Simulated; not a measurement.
# Molecular dynamics, with input and output: GeSi₂NH₇O (part 1 of 2)

GeSi₂NH₇O, computed with RKS r2SCAN/6-31G*.

The geometry comes from this level: PBE0-D4/def2-TZVP. Figures and captions count atoms from 1; the log counts them from 0 in places.

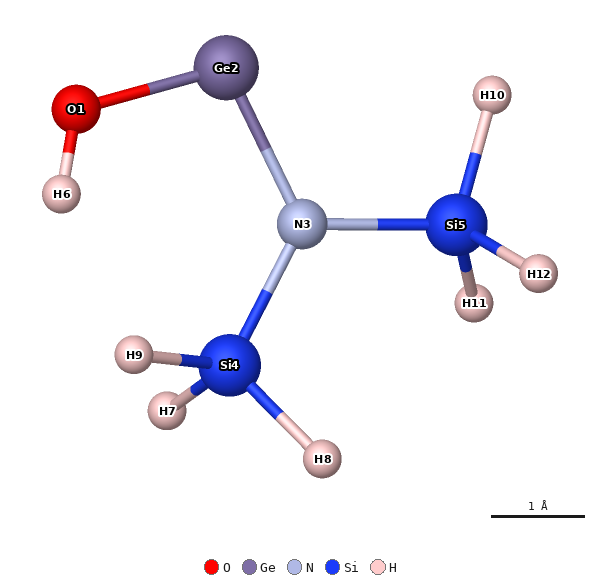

The structure as given in the input (ball-and-stick view, seen at a tilt; atoms are numbered from 1 in the order of the input). Sticks mark near contacts.

Input file
```yaml
crystal:
  periodic: [false, false, false]
  atoms:
    - {symbol: O, position_ang: [-0.993967, 2.618331, 0.681142]}
    - {symbol: Ge, position_ang: [0.641035, 2.040241, 0.266864]}
    - {symbol: N, position_ang: [0.326876, 0.203901, -0.007099]}
    - {symbol: Si, position_ang: [-1.226869, -0.566696, 0.014476]}
    - {symbol: Si, position_ang: [1.718168, -0.772973, -0.377807]}
    - {symbol: H, position_ang: [-1.691062, 1.966846, 0.815747]}
    - {symbol: H, position_ang: [-1.900405, -0.503379, -1.309028]}
    - {symbol: H, position_ang: [-1.074506, -1.992486, 0.408402]}
    - {symbol: H, position_ang: [-2.122601, 0.094369, 1.007743]}
    - {symbol: H, position_ang: [2.888251, 0.137242, -0.502180]}
    - {symbol: H, position_ang: [1.528004, -1.509860, -1.656699]}
    - {symbol: H, position_ang: [1.983976, -1.770536, 0.692340]}
basis:
  gaussian: {orbitals: "6-31G*"}
hamiltonian: {xc: {name: r2SCAN}}
md: {timestep: 1 fs, n_steps: 30, ensemble: nve, temperature: 1000, initial_velocities: maxwell_boltzmann, seed: 959}
```

Machine: 4 threads of Arm Neoverse V2, 23 GiB of memory available, shared host.

Launch command:
```bash
dft run in.yaml --threads 4 --pin off --events-out ev --progress --plain --max-ram 11315MiB
```

What the program printed
```
Functional definition: r2SCAN
  name "r2SCAN"
  cite "Furness, Kaplan, Ning, Perdew & Sun, J. Phys. Chem. Lett. 11, 8208 (2020) doi:10.1021/acs.jpclett.0c02405"
  cite "Furness, Kaplan, Ning, Perdew & Sun, J. Phys. Chem. Lett. 11, 9248 (2020) doi:10.1021/acs.jpclett.0c03077"
  parent r2scan
  parameter k0 = 0.174
  parameter k1 = 0.065
  parameter a1 = 4.9479
  exchange = r2scan_x(k0 = k0, k1 = k1, a1 = a1)
  correlation = r2scan_c
1398 factors; their error is unknown
mean field evaluation 1: about -75901.7642 eV, gradient 8.0e1 eV
mean field evaluation 2: about -75844.7735 eV, gradient 1.7e2 eV
mean field evaluation 4: about -75913.2962 eV, gradient 1.6e1 eV
mean field evaluation 8: about -75913.8312 eV, gradient 2.7e-1 eV
mean field evaluation 16: about -75913.7440 eV, gradient 8.3e-5 eV
mean field -75913.74404518 eV, -2789.7786374766 hartree, gradient 1.2e-5 eV, S^2 0.000000; 0 other end points of the search recorded, 0 dependent functions left out
the calculation of the forces begins
reference -75913.74405805 eV, -2789.7786379494 hartree; 41, 41 occupied and 76, 76 virtual orbitals, 1398 factors
md step     0: t =     0.00 fs  T =  1000.0 K  F+E_penalty+E_count = -75913.74404518 eV  E_kin = 1.292600 eV  conserved = -75912.45144519 eV  (28 SCF iters)
these checks for a lower state are left out or cut short: starts, cluster_reference, orbital_swaps, neighbouring_geometries, increment
1398 factors; their error is unknown
mean field -75913.66352130 eV, -2789.7756782787 hartree, gradient 1.3e-5 eV, S^2 0.000000; 0 other end points of the search recorded, 0 dependent functions left out
the calculation of the forces begins
reference -75913.66353418 eV, -2789.7756787518 hartree; 41, 41 occupied and 76, 76 virtual orbitals, 1398 factors
md step     1: t =     1.00 fs  T =   941.9 K  F+E_penalty+E_count = -75913.66352130 eV  E_kin = 1.217450 eV  conserved = -75912.44607081 eV  (30 SCF iters)
[... from here on the SCF iterations and repeated set-up lines of each step are left out, up to the last step ...]
md step     2: t =     2.00 fs  T =   795.6 K  F+E_penalty+E_count = -75913.46515938 eV  E_kin = 1.028405 eV  conserved = -75912.43675448 eV  (30 SCF iters)
md step     3: t =     3.00 fs  T =   665.1 K  F+E_penalty+E_count = -75913.29152600 eV  E_kin = 0.859687 eV  conserved = -75912.43183922 eV  (30 SCF iters)
md step     4: t =     4.00 fs  T =   607.5 K  F+E_penalty+E_count = -75913.21946770 eV  E_kin = 0.785238 eV  conserved = -75912.43422969 eV  (30 SCF iters)
md step     5: t =     5.00 fs  T =   593.7 K  F+E_penalty+E_count = -75913.21020067 eV  E_kin = 0.767481 eV  conserved = -75912.44271961 eV  (30 SCF iters)
md step     6: t =     6.00 fs  T =   540.0 K  F+E_penalty+E_count = -75913.14285651 eV  E_kin = 0.698042 eV  conserved = -75912.44481427 eV  (30 SCF iters)
md step     7: t =     7.00 fs  T =   445.2 K  F+E_penalty+E_count = -75913.00639428 eV  E_kin = 0.575423 eV  conserved = -75912.43097129 eV  (30 SCF iters)
md step     8: t =     8.00 fs  T =   416.4 K  F+E_penalty+E_count = -75912.97374736 eV  E_kin = 0.538276 eV  conserved = -75912.43547132 eV  (30 SCF iters)
md step     9: t =     9.00 fs  T =   424.2 K  F+E_penalty+E_count = -75912.99356689 eV  E_kin = 0.548276 eV  conserved = -75912.44529105 eV  (30 SCF iters)
md step    10: t =    10.00 fs  T =   380.5 K  F+E_penalty+E_count = -75912.93032552 eV  E_kin = 0.491779 eV  conserved = -75912.43854684 eV  (30 SCF iters)
md step    11: t =    11.00 fs  T =   335.7 K  F+E_penalty+E_count = -75912.86472309 eV  E_kin = 0.433962 eV  conserved = -75912.43076062 eV  (30 SCF iters)
md step    12: t =    12.00 fs  T =   373.9 K  F+E_penalty+E_count = -75912.91329622 eV  E_kin = 0.483322 eV  conserved = -75912.42997412 eV  (30 SCF iters)
md step    13: t =    13.00 fs  T =   503.6 K  F+E_penalty+E_count = -75913.08808934 eV  E_kin = 0.650995 eV  conserved = -75912.43709394 eV  (30 SCF iters)
md step    14: t =    14.00 fs  T =   642.1 K  F+E_penalty+E_count = -75913.27795972 eV  E_kin = 0.829940 eV  conserved = -75912.44802005 eV  (30 SCF iters)
md step    15: t =    15.00 fs  T =   682.5 K  F+E_penalty+E_count = -75913.32956287 eV  E_kin = 0.882174 eV  conserved = -75912.44738885 eV  (30 SCF iters)
md step    16: t =    16.00 fs  T =   646.2 K  F+E_penalty+E_count = -75913.26858955 eV  E_kin = 0.835343 eV  conserved = -75912.43324704 eV  (30 SCF iters)
md step    17: t =    17.00 fs  T =   643.9 K  F+E_penalty+E_count = -75913.27200619 eV  E_kin = 0.832254 eV  conserved = -75912.43975206 eV  (30 SCF iters)
md step    18: t =    18.00 fs  T =   640.0 K  F+E_penalty+E_count = -75913.27188092 eV  E_kin = 0.827304 eV  conserved = -75912.44457723 eV  (29 SCF iters)
md step    19: t =    19.00 fs  T =   583.6 K  F+E_penalty+E_count = -75913.19244972 eV  E_kin = 0.754403 eV  conserved = -75912.43804643 eV  (30 SCF iters)
md step    20: t =    20.00 fs  T =   527.0 K  F+E_penalty+E_count = -75913.11505661 eV  E_kin = 0.681235 eV  conserved = -75912.43382138 eV  (30 SCF iters)
md step    21: t =    21.00 fs  T =   518.5 K  F+E_penalty+E_count = -75913.10489671 eV  E_kin = 0.670249 eV  conserved = -75912.43464735 eV  (30 SCF iters)
md step    22: t =    22.00 fs  T =   548.0 K  F+E_penalty+E_count = -75913.14821989 eV  E_kin = 0.708332 eV  conserved = -75912.43988751 eV  (30 SCF iters)
md step    23: t =    23.00 fs  T =   553.1 K  F+E_penalty+E_count = -75913.16155168 eV  E_kin = 0.714969 eV  conserved = -75912.44658234 eV  (30 SCF iters)
md step    24: t =    24.00 fs  T =   476.1 K  F+E_penalty+E_count = -75913.05728978 eV  E_kin = 0.615450 eV  conserved = -75912.44183992 eV  (30 SCF iters)
md step    25: t =    25.00 fs  T =   384.1 K  F+E_penalty+E_count = -75912.92395601 eV  E_kin = 0.496547 eV  conserved = -75912.42740899 eV  (30 SCF iters)
md step    26: t =    26.00 fs  T =   396.4 K  F+E_penalty+E_count = -75912.94783039 eV  E_kin = 0.512374 eV  conserved = -75912.43545611 eV  (31 SCF iters)
md step    27: t =    27.00 fs  T =   459.4 K  F+E_penalty+E_count = -75913.03580603 eV  E_kin = 0.593769 eV  conserved = -75912.44203730 eV  (31 SCF iters)
md step    28: t =    28.00 fs  T =   496.4 K  F+E_penalty+E_count = -75913.07953145 eV  E_kin = 0.641673 eV  conserved = -75912.43785869 eV  (31 SCF iters)
md step    29: t =    29.00 fs  T =   531.6 K  F+E_penalty+E_count = -75913.12245884 eV  E_kin = 0.687092 eV  conserved = -75912.43536691 eV  (31 SCF iters)
these checks for a lower state are left out or cut short: starts, cluster_reference, orbital_swaps, neighbouring_geometries, increment
1398 factors; their error is unknown
mean field -75913.20280679 eV, -2789.7587473326 hartree, gradient 1.2e-5 eV, S^2 0.000000; 0 other end points of the search recorded, 0 dependent functions left out
the calculation of the forces begins
reference -75913.20281979 eV, -2789.7587478104 hartree; 41, 41 occupied and 76, 76 virtual orbitals, 1398 factors
1398 factors; their error is unknown
mean field evaluation 256: about -75913.2855 eV, gradient 1.5e0 eV
mean field -75913.20280679 eV, -2789.7587473326 hartree, gradient 1.2e-5 eV, S^2 0.000000; 1 other end points of the search recorded, 0 dependent functions left out
the calculation of the forces begins
reference -75913.20281979 eV, -2789.7587478104 hartree; 41, 41 occupied and 76, 76 virtual orbitals, 1398 factors
md step    30: t =    30.00 fs  T =   592.6 K  F+E_penalty+E_count = -75913.20280679 eV  E_kin = 0.766030 eV  conserved = -75912.43677721 eV  (29 SCF iters)
```

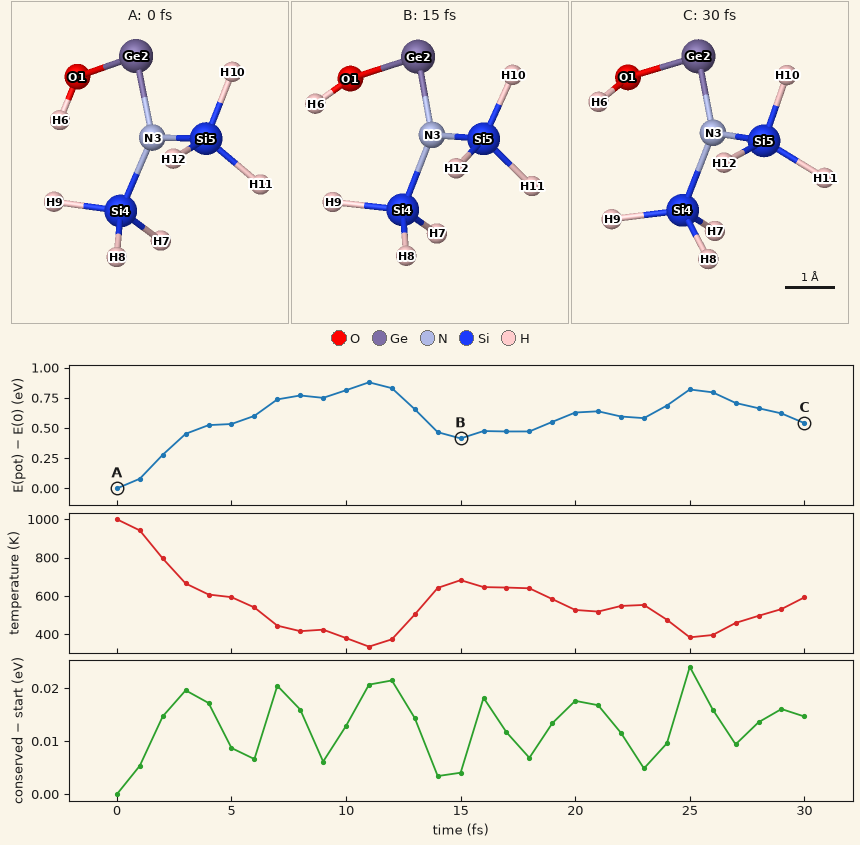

Frames of the molecular dynamics (ball-and-stick, seen at a tilt) above the curves, on which the letters mark them. The trajectory kept here has 31 frames over 30 fs. The temperature starts at 1000 K, ranges from 336 to 1000 K and averages 542 K over the second half. The potential energy ends 0.541 eV above its first value. The conserved quantity stays within 0.024 eV. After an unweighted best fit of the last frame on the first, the root-mean-square displacement is 0.35 Å, and H6 has moved furthest (0.71 Å).

```
Total energy: -75913.20281979 eV, -2789.7587478104 hartree
Atom 0 at    -1.001738     2.554811     0.882138 Å, force    -0.084731    -2.424180     2.049871 eV/Å
Atom 1 at     0.617779     2.072359     0.193060 Å, force     0.529647     0.886533    -0.309723 eV/Å
Atom 2 at     0.431548     0.237444     0.038457 Å, force    -2.935943    -0.131110    -0.004841 eV/Å
Atom 3 at    -1.224788    -0.537631    -0.047999 Å, force     0.938058    -0.026514    -0.670627 eV/Å
Atom 4 at     1.701821    -0.845169    -0.289241 Å, force     1.719641    -0.335200     0.629094 eV/Å
Atom 5 at    -1.146346     1.825002     1.623816 Å, force    -0.078915     1.957700    -1.906114 eV/Å
Atom 6 at    -1.969884    -0.192342    -1.295003 Å, force     0.066127     0.341985     0.185136 eV/Å
Atom 7 at    -0.933388    -1.985757    -0.258590 Å, force    -0.003495    -0.045352     0.254820 eV/Å
Atom 8 at    -2.133306    -0.390449     1.113209 Å, force     0.150085     0.172569     0.206896 eV/Å
Atom 9 at     2.967447    -0.075781    -0.247366 Å, force     0.158808     0.241055     0.020132 eV/Å
Atom 10 at     1.793335    -1.552665    -1.572402 Å, force    -0.468685    -0.241398    -0.370713 eV/Å
Atom 11 at     1.775773    -1.776258     0.860302 Å, force     0.009403    -0.396090    -0.083931 eV/Å
Dipole moment:    -0.058413    -0.258621     0.123830 e Å
```

Trajectory as extended XYZ (Å, eV, eV/Å), 17 of the 31 frames kept, from step=0 to step=30
```
12
Properties=species:S:1:pos:R:3:forces:R:3 step=0 time_fs=0.0 energy=-75913.74404 temperature=1000.0
O    -0.9940    2.6183    0.6811    0.0345   0.4812   0.0131
Ge    0.6410    2.0402    0.2669    0.2727   0.1658  -0.0181
N     0.3269    0.2039   -0.0071   -0.0267   0.0742   0.0443
Si   -1.2269   -0.5667    0.0145   -0.2093  -0.1516   0.0033
Si    1.7182   -0.7730   -0.3778    0.2424  -0.1243  -0.0610
H    -1.6911    1.9668    0.8157   -0.2800  -0.2966   0.0506
H    -1.9004   -0.5034   -1.3090   -0.0483   0.0029  -0.0395
H    -1.0745   -1.9925    0.4084   -0.0271  -0.0422   0.0139
H    -2.1226    0.0944    1.0077   -0.0414  -0.0151   0.0231
H     2.8883    0.1372   -0.5022    0.0349  -0.0088  -0.0086
H     1.5280   -1.5099   -1.6567    0.0164  -0.0366  -0.0481
H     1.9840   -1.7705    0.6923    0.0319  -0.0489   0.0269
12
Properties=species:S:1:pos:R:3:forces:R:3 step=2 time_fs=2.0 energy=-75913.46516 temperature=795.6
O    -1.0031    2.6147    0.6961   -1.9125  -1.2647   0.6980
Ge    0.6432    2.0390    0.2603   -0.4362   0.1223   0.1297
N     0.2966    0.2088   -0.0074    1.7682   0.1834   0.0103
Si   -1.2134   -0.5630    0.0057   -1.3985  -0.1377   0.2300
Si    1.7256   -0.7738   -0.3648   -1.9018  -0.9073  -0.8735
H    -1.7761    1.9581    0.9503    2.2229   1.5259  -0.7787
H    -1.8970   -0.4348   -1.3403    0.0805  -0.1832   0.4461
H    -1.0338   -1.9938    0.4195   -0.1622   0.1429  -0.1584
H    -2.0845    0.1247    1.0608    0.1264  -0.4000  -0.4328
H     2.8521    0.0854   -0.4876    1.1016   0.7983  -0.1280
H     1.4236   -1.5088   -1.6793    0.3773   0.3056   0.5569
H     1.9501   -1.8082    0.6555    0.1342  -0.1855   0.3002
12
Properties=species:S:1:pos:R:3:forces:R:3 step=4 time_fs=4.0 energy=-75913.21947 temperature=607.5
O    -1.0165    2.6082    0.7127   -1.3359  -0.8720   0.7681
Ge    0.6452    2.0378    0.2538   -0.9953   0.1358   0.2790
N     0.2711    0.2142   -0.0077    3.4105   0.4610   0.0111
Si   -1.2018   -0.5595   -0.0028   -2.3999  -0.2501   0.4774
Si    1.7306   -0.7759   -0.3530   -2.9594  -1.1236  -1.2213
H    -1.7822    2.0026    1.0565    2.0930   1.1354  -1.0008
H    -1.8907   -0.3733   -1.3553    0.1128  -0.3525   0.6462
H    -0.9993   -1.9900    0.4247   -0.2551   0.1952  -0.2902
H    -2.0420    0.1402    1.0978    0.1208  -0.6105  -0.6642
H     2.8560    0.0624   -0.4777    1.3463   0.9642  -0.1514
H     1.3335   -1.4966   -1.6816    0.6811   0.4298   0.7901
H     1.9212   -1.8524    0.6296    0.1810  -0.1128   0.3560
```

Timing: the run behind this (12 atoms in its input) took 93 s of wall time on 4 threads of Arm Neoverse V2. The machine was shared with other jobs. The program was a development build.
